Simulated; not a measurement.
Consider C.

```
C
1.0
     2.69546    0.00000    0.00000
    -1.34773    2.33434    0.00000
     0.00000    0.00000    6.14484
C
4
Direct
  0.00000 0.00000 0.75000
  0.00000 0.00000 0.25000
  0.33333 0.66667 0.75000
  0.66667 0.33333 0.25000
```

Space group P6₃/mmc; a point of a scan over the structure, not its minimum; computed pressure about −54 GPa in this cell; PAW files of the earlier set (soft_1).

These are results of DFT PBE+D3(BJ), scalar-relativistic, plane waves, PAW, not measurements.

**Predict the valence pseudo-density and electron localisation function between the atoms.**

C–C (1.56 Å): ρ is about 1.6 e/Å³ halfway; the ELF peaks at about 0.95 between the atoms.

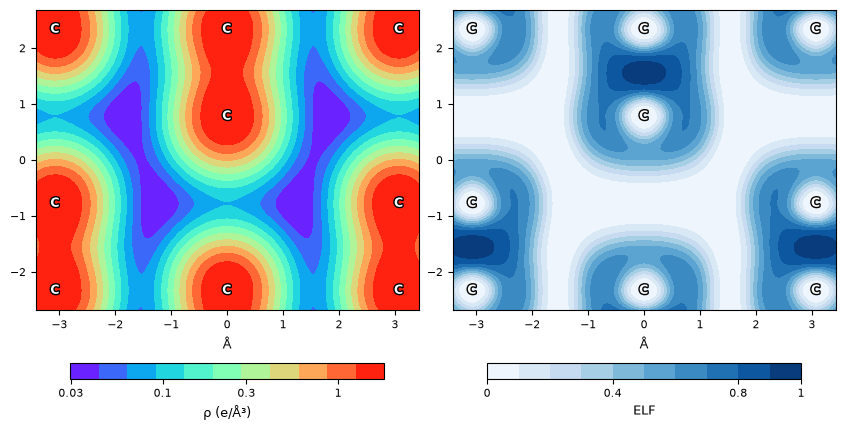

Computed valence pseudo-density and electron localisation function on the (110) plane of the conventional cell, in this order. 

The PBE+D3(BJ) single point behind this (4 atoms in its input) took 7.3 s of wall time on 2 threads of Arm Neoverse V1, with a peak memory of 0.4 GiB. The host was shared, and the program was a development build.
